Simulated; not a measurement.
Sb8BrO19 (cell with a defect)

The calculation's input:

```
crystal:
  lattice:
    - [0.0, 5.11, 5.11]
    - [5.11, 0.0, 5.11]
    - [5.11, 5.11, 0.0]
  atoms:
    - { symbol: Sb, position: [0.885, 0.885, 0.885] }
    - { symbol: Sb, position: [0.905, 0.365, 0.365] }
    - { symbol: Sb, position: [0.885, 0.885, 0.345] }
    - { symbol: Sb, position: [0.365, 0.905, 0.365] }
    - { symbol: Sb, position: [0.345, 0.885, 0.885] }
    - { symbol: Sb, position: [0.365, 0.365, 0.365] }
    - { symbol: Sb, position: [0.885, 0.345, 0.885] }
    - { symbol: Sb, position: [0.365, 0.365, 0.905] }
    - { symbol: Br, position: [0.77, 0.23, 0.23], spin: 1.0 }
    - { symbol: O, position: [0.48, 0.02, 0.48] }
    - { symbol: O, position: [0.23, 0.77, 0.77] }
    - { symbol: O, position: [0.02, 0.48, 0.02] }
    - { symbol: O, position: [0.23, 0.77, 0.23] }
    - { symbol: O, position: [0.48, 0.48, 0.02] }
    - { symbol: O, position: [0.77, 0.23, 0.77] }
    - { symbol: O, position: [0.02, 0.02, 0.48] }
    - { symbol: O, position: [0.48, 0.02, 0.02] }
    - { symbol: O, position: [0.23, 0.23, 0.77] }
    - { symbol: O, position: [0.02, 0.48, 0.48] }
    - { symbol: O, position: [0.77, 0.77, 0.23] }
    - { symbol: O, position: [0.125, 0.125, 0.125] }
    - { symbol: O, position: [0.625, 0.125, 0.125] }
    - { symbol: O, position: [0.125, 0.125, 0.625] }
    - { symbol: O, position: [0.125, 0.625, 0.125] }
    - { symbol: O, position: [0.625, 0.625, 0.625] }
    - { symbol: O, position: [0.125, 0.625, 0.625] }
    - { symbol: O, position: [0.625, 0.625, 0.125] }
    - { symbol: O, position: [0.625, 0.125, 0.625] }
magnetization:
  spin_polarized: true
kpoints:
  mp_grid: { grid: [3, 3, 3] }
scf:
  occupations: { method: fermi_dirac, width: 0.01 }
hamiltonian:
  xc: pbe
  pseudopotentials: { kind: paw }
output:
  forces: true
  stress: true
  populations: true
  efg:
    quadrupole_moments_barn: { Sb: -0.543, Br: 0.2579, O: -0.02558 }
    contact_densities: true
  write_density: true
  write_potential: true
  elf: true
  volumetric_format: npy
relax:
  f_tol: 0.03
  max_steps: 40
```

Launched as:

```sh
dft run input.yaml --threads 4 --pin off --max-ram 8192MiB --backend cpu --events-out ev --progress --plain --runs-dir out
```

The fields are those of the relaxed geometry.

Computed pressure about 39 GPa in this cell; the SCF solution may not be the lowest one; the program warned that a starting moment wasn't kept; spin-polarised, but the moments vanished.

Theory: DFT, PBE, plane-wave PAW, default files, scalar-relativistic.

Core electrons are frozen (PAW), and the valence fields are smoothed inside the atomic spheres.

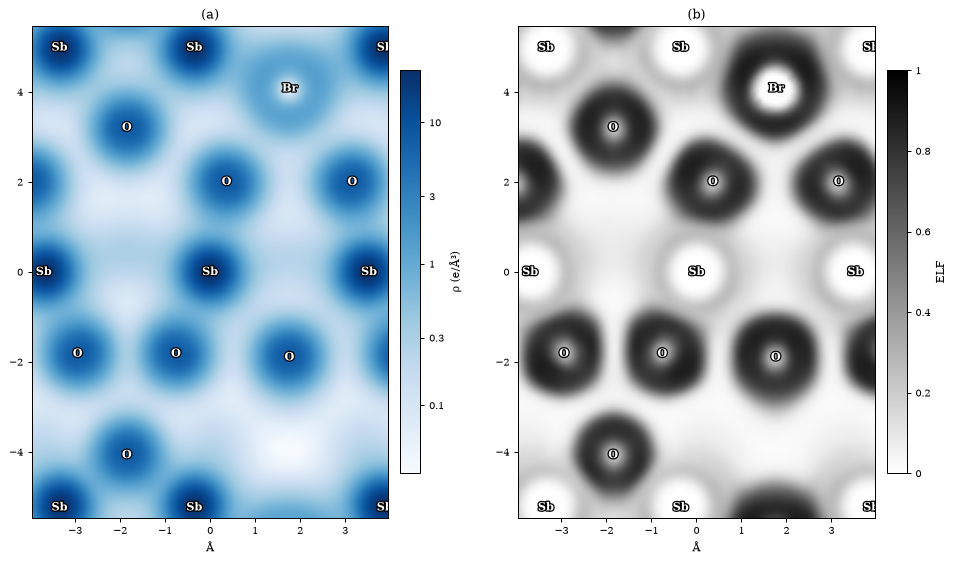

Figure 1. (a) valence charge density (pseudo); (b) electron localisation function on the (011̄) plane of the calculation cell.

**What does the map show?**

Atoms in the plane: Sb, Br and O.
Sb–O (1.89 Å): the density is about 0.96 e/Å³ at the midpoint; the ELF peaks at about 0.85 in the valence shell of O, 0.6 Å from its nucleus, and is about 0.30 at the midpoint.
Sb–Br (2.30 Å): ρ at the midpoint is about 0.78 e/Å³; the ELF is about 0.60 at the midpoint.
Sb–O (1.97 Å): ρ is about 0.85 e/Å³ halfway; the ELF peaks at about 0.80 in the valence shell of O, 0.6 Å from its nucleus, and is about 0.35 at the midpoint.
Sb–O (2.03 Å): ρ at the midpoint is about 0.77 e/Å³; the ELF peaks at about 0.80 in the valence shell of O, 0.6 Å from its nucleus, and is about 0.35 at the midpoint.
Between the atoms the lowest density in this plane is 0.03 e/Å³.

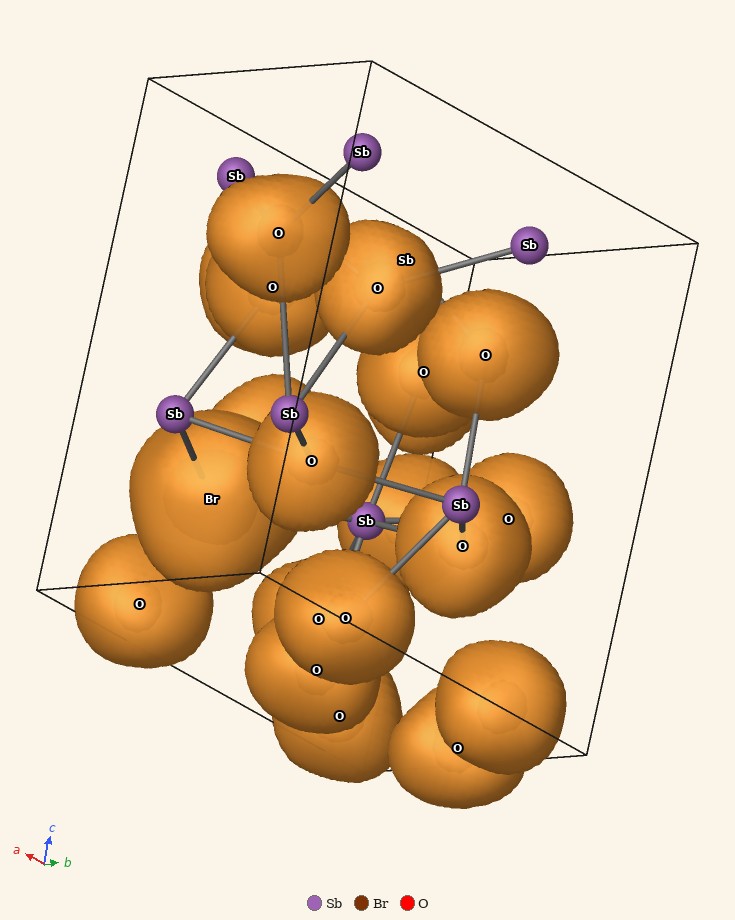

Figure 2. Isosurface of the ELF at 0.65 (orange), seen at an oblique angle. Only the valence region is drawn (cores and ρ < 0.01 e/Å³ removed). Sticks mark near contacts.

**Describe the localisation domains.**

At this value the surface marks out one region on Br in which the atom's valence shell and bonds are merged and 19 regions wrapped around O (the valence shell of each), counted in one cell of 28 atoms. Any copies at cell faces, edges or corners count once.

Cost: the run behind this (28 atoms in its input) took 20 min of wall time on 4 threads of Arm Neoverse V2. The host was shared with other jobs. The program was a development build.
